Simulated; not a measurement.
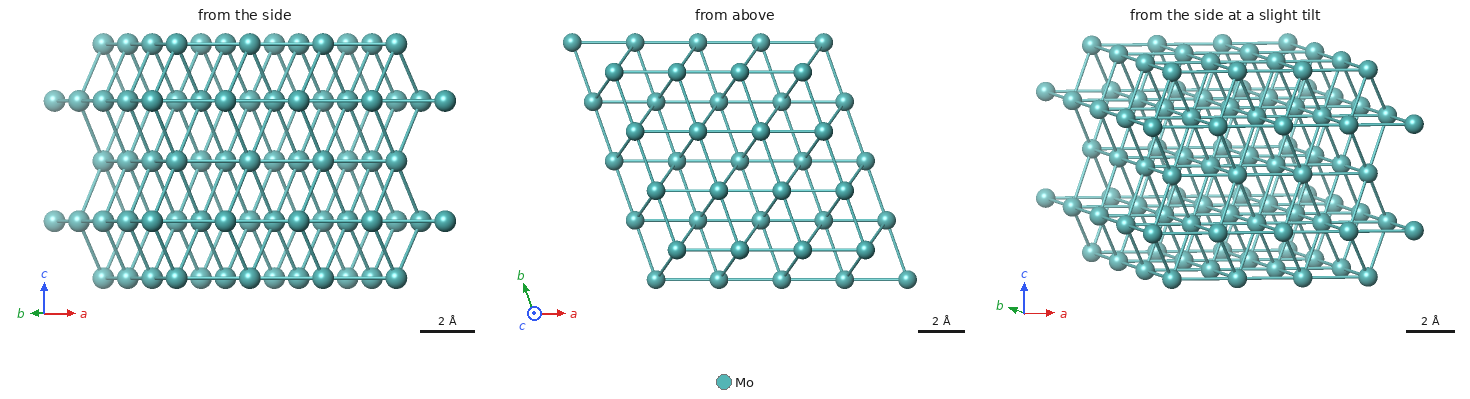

A ball-and-stick picture of a periodic slab, seen from the side, from above and from the side at a slight tilt. The surface normal points up in side views; the vacuum is left out. 4×4 cells are drawn in the plane, with atoms at the edges repeated.

The cell holds 5 Mo. The slab was cut from bulk Mo (Im-3m).

Question: What is the thickness of the slab?

Answer: About 9 Å from the lowest to the highest atom.

Question: What is the order of the atomic planes, starting from the top?

Answer: Five planes: Mo / Mo / Mo / Mo / Mo.

Question: What facet is shown?

Answer: (1 1 0).

Results below were computed with an electronic-structure code, DFT PBE, scalar-relativistic, plane waves, PAW; the settings were plane waves up to 420 eV, a 13×13×1 sampling of the Brillouin zone, Gaussian smearing of 0.1 eV, no spin polarisation.

Question: Work functions?

Answer: 4.49 eV on both faces.

Provenance: a structure based on an entry of the Materials Project, from which, or from its relaxed cell, a slab was cut. The atoms were relaxed in a fixed cell with the program, DFT PBE, scalar-relativistic, plane waves, PAW.

The PBE relaxation behind this (5 atoms in its input) took 52 s on 4 threads of Intel Xeon Platinum 8375C (Ice Lake), with a peak memory of 0.68 GiB. Command: `dft run input.yaml --threads 4 --pin off --max-ram 8192MiB --backend cpu --events-out ev --progress --plain --runs-dir out`. The host was shared, so the time is rough. The program was a development build.
